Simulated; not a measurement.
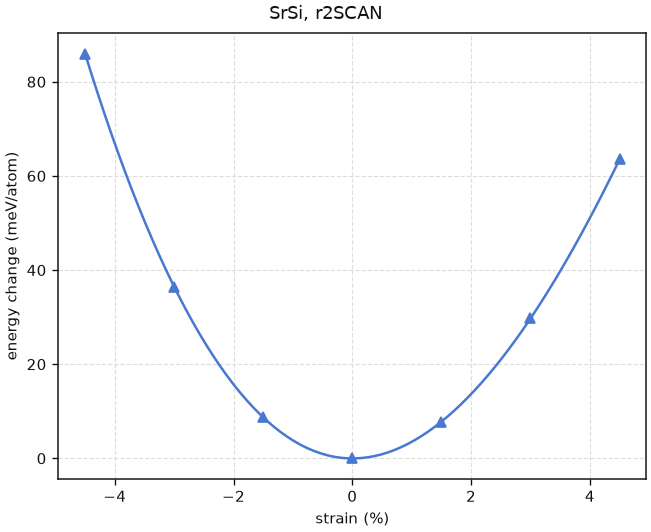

The figure shows the energy change against strain for SrSi, space group Cmcm (No. 63).

Starting cell:
```yaml
crystal:
  lattice:
    - [4.82889, 0.00000, 0.00000]
    - [0.00000, 11.31303, 0.00000]
    - [0.00000, 0.00000, 4.05327]
  atoms:
    - { symbol: Sr, position: [0.00000, 0.36152, 0.25000] }
    - { symbol: Sr, position: [0.50000, 0.13848, 0.75000] }
    - { symbol: Sr, position: [0.50000, 0.86152, 0.25000] }
    - { symbol: Sr, position: [0.00000, 0.63848, 0.75000] }
    - { symbol: Si, position: [0.00000, 0.06377, 0.25000] }
    - { symbol: Si, position: [0.50000, 0.43623, 0.75000] }
    - { symbol: Si, position: [0.50000, 0.56377, 0.25000] }
    - { symbol: Si, position: [0.00000, 0.93623, 0.75000] }
```

How it was computed, with an electronic-structure code: energy, stress and cell of a relaxed crystal along a series of strains, atoms and what the cell freedom names relaxed within the symmetry; stress is positive in compression; plane waves with PAW datasets, Γ-centred k mesh; energies extrapolated to zero smearing. Level: r2SCAN, no spin polarisation.

```json
{"setting": "wave cutoff", "value": "500 eV"}
{"setting": "k mesh", "value": "8×4×10"}
{"setting": "occupations", "value": "Gaussian"}
{"setting": "smearing width", "value": "0.1 eV"}
{"setting": "strain kind", "value": "isotropic"}
{"setting": "cell freedom", "value": "cell held, all vectors scaled"}
```

From this curve and the settings, what does the calculation give for the volume change, stress xx and stress yy at the same points?

The volume change rises from −12.90 % at strain −4.5 % to 14.12 % at 4.5 %. The stress xx falls from 8.55 GPa at strain −4.5 % to −5.03 GPa at 4.5 %, and changes sign near 0.0 %. The stress yy falls from 8.34 GPa at strain −4.5 % to −3.96 GPa at 4.5 %, and changes sign near 0.0 %.

| strain (%) | volume change (%) | stress xx (GPa) | stress yy (GPa) |
| --- | --- | --- | --- |
| −4.5 | −12.90 | 8.55 | 8.34 |
| −3.0 | −8.73 | 5.21 | 4.93 |
| −1.5 | −4.43 | 2.39 | 2.19 |
| 0.0 | 0.00 | 0.01 | 0.02 |
| 1.5 | 4.57 | −1.98 | −1.69 |
| 3.0 | 9.27 | −3.65 | −2.99 |
| 4.5 | 14.12 | −5.03 | −3.96 |

Wall times with 8 atoms in the input: r2SCAN single point, 80 s on one thread of Intel Xeon at 2.7 GHz; r2SCAN relaxation (6 runs), 2.4 to 3.4 min each on one thread of virtual AMD Turin (Zen 5). Launch command: `dft run input.yaml --threads 1 --pin off --max-ram 2560MiB --backend cpu --events-out ev --progress --plain --runs-dir out`. This isn't a like-for-like benchmark. The hosts were shared with other jobs. The program was a development build.
